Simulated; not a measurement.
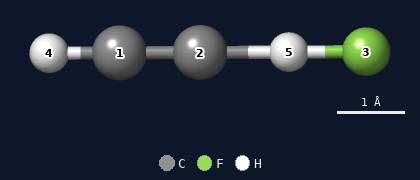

*The input geometry (ball-and-stick view, seen on its broad side; atoms are numbered from 1 in the order of the input).*

Bond lengths as drawn: C–C 1.22 Å, C–H 1.07 to 1.34 Å and F–H 1.17 Å.

**Run report: C2H2F (charge −1), single-point calculation**

The run: single-point calculation of C2H2F, charge −1. Method and program: RKS r2SCAN-D4/def2-TZVPPD.

The geometry comes from this level: PBE0-D4/def2-TZVPD.

## Input
```yaml
crystal:
  periodic: [false, false, false]
  atoms:
    - {symbol: C, position_ang: [0.306204, -0.345237, -0.544548]}
    - {symbol: C, position_ang: [-0.683427, 0.223445, -0.112178]}
    - {symbol: F, position_ang: [-2.720386, 1.394651, 0.778908]}
    - {symbol: H, position_ang: [1.170992, -0.842225, -0.922102]}
    - {symbol: H, position_ang: [-1.771337, 0.848878, 0.363616]}
basis:
  gaussian: {orbitals: "def2-TZVPPD.json"}
total_charge: -1
hamiltonian: {xc: r2scan, dispersion: d4}
```

Run as:
```bash
dft run in.yaml --threads 2 --pin off --events-out ev --progress --plain --max-ram 4352MiB
```

## What the program printed
```
Functional definition: r2SCAN
  name "r2SCAN"
  cite "Furness, Kaplan, Ning, Perdew & Sun, J. Phys. Chem. Lett. 11, 8208 (2020) doi:10.1021/acs.jpclett.0c02405"
  cite "Furness, Kaplan, Ning, Perdew & Sun, J. Phys. Chem. Lett. 11, 9248 (2020) doi:10.1021/acs.jpclett.0c03077"
  parent r2scan
  parameter k0 = 0.174
  parameter k1 = 0.065
  parameter a1 = 4.9479
  exchange = r2scan_x(k0 = k0, k1 = k1, a1 = a1)
  correlation = r2scan_c
663 factors; their error is unknown
mean field evaluation 1: about -4818.0965 eV, gradient 4.1e1 eV
mean field evaluation 2: about -4812.8022 eV, gradient 6.5e1 eV
mean field evaluation 4: about -4821.7529 eV, gradient 6.0e0 eV
mean field evaluation 8: about -4821.8318 eV, gradient 4.9e-1 eV
mean field evaluation 16: about -4821.8320 eV, gradient 4.1e-6 eV
mean field -4821.83198300 eV, -177.1990570202 hartree, gradient 4.1e-6 eV, S^2 0.000000; 0 other end points of the search recorded, 0 dependent functions left out
reference -4821.83199580 eV, -177.1990574904 hartree; 12, 12 occupied and 136, 136 virtual orbitals, 663 factors
Total energy: -4821.84533386 eV, -177.1995476551 hartree
```

## Summary

| quantity | value |
| --- | --- |
| outcome | converged |
| total energy | −4821.8453 eV |
| mean-field energy | −4821.8320 eV |
| dispersion energy | −0.0133 eV |
| SCF solution under orbital rotations | stable |
| hardware | 2 threads of Arm Neoverse V2, 23 GiB of memory available, shared host |
| wall time | 1.5 s (CPU time 2.7 s) |
| peak memory | 0.13 GiB |
